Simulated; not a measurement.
# Formation energy of O_i in Li₂O

An O interstitial, placed in a void with 8 neighbours (O_i) in Li₂O (Fm3̄m), in a supercell of 81 atoms, by HSE06. Zero on the horizontal axis is the valence edge.

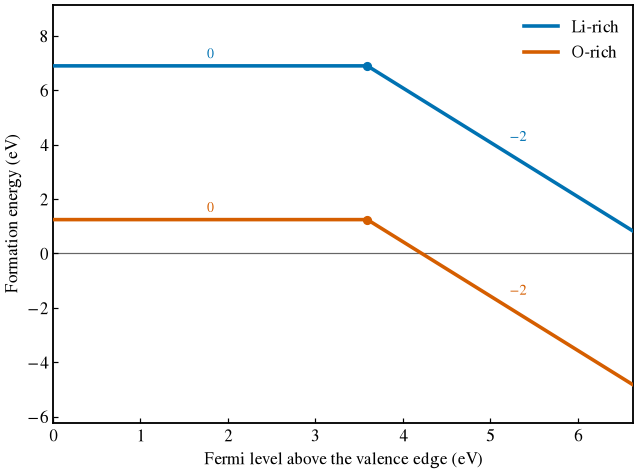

As the Fermi level rises through the gap, the lowest state goes 0 → −2. The transition level is ε(0/−2) = 3.59 eV above the valence edge. −1 is never the lowest state: the defect goes from 0 straight to −2, which is called negative-U behaviour. Going from Li-rich to O-rich conditions lowers all formation energies by 5.65 eV and leaves the transition levels where they are. Under O-rich conditions the energy falls below zero for some positions of the Fermi level, where the crystal would take up the defect by itself. Compounds other than the host aren't considered in these limits. Charge states from +1 to −2 were run. Only this site was run; in some charge states another one may be lower. Charged states carry corrections for the periodic images and the potential's zero, of up to 1.12 eV. The gap is 6.64 eV in HSE06; for gaps this wide it too falls short as a rule.

Unless a measurement is named, the values are calculated.

Wall times in the study that this comes from, which may hold more runs than are used here, all on 4 threads of Arm Neoverse V2, shared host:

| run | level | formula | atoms | charge | k-mesh | cutoff | runs | wall time |
| --- | --- | --- | --- | --- | --- | --- | --- | --- |
| relaxation of atoms, from a saved state | HSE06 | Li27O14 | 82 | -2 to 0 | 1×1×1 | 420 eV | 2 | 2 to 18 min each |
| relaxation of atoms, from a saved state | HSE06, spin-polarised | Li27O14 | 82 | -2 to +1 | 1×1×1 | 420 eV | 4 | 5.1 to 6.7 min each |
| SCF, from a saved state | HSE06 | Li27O14 | 82 | -2 to 0 | 1×1×1 | 420 eV | 4 | 41 s to 2.1 min each |
| SCF and fields at the nuclei, from a saved state | HSE06, spin-polarised | Li27O14 | 82 | -2 to +1 | 1×1×1 | 420 eV | 4 | 2.2 to 2.4 min each |
| SCF and bands | HSE06 | Li2O | 3 | 0 | 3×3×3 | 420 eV | 2 | 16 s to 3.9 min each |
| SCF, from a saved state | HSE06, spin-polarised | Li27O14 | 82 | -2 to +1 | 1×1×1 | 420 eV | 4 | 6.1 to 7.3 min each |
| place-levels (post-processing) | HSE06 | Li27O14 | 82 | 0 | – | – | 1 | 0.32 s |

Each time is that of one step. Some steps read the files of earlier runs, which need not all be listed here.
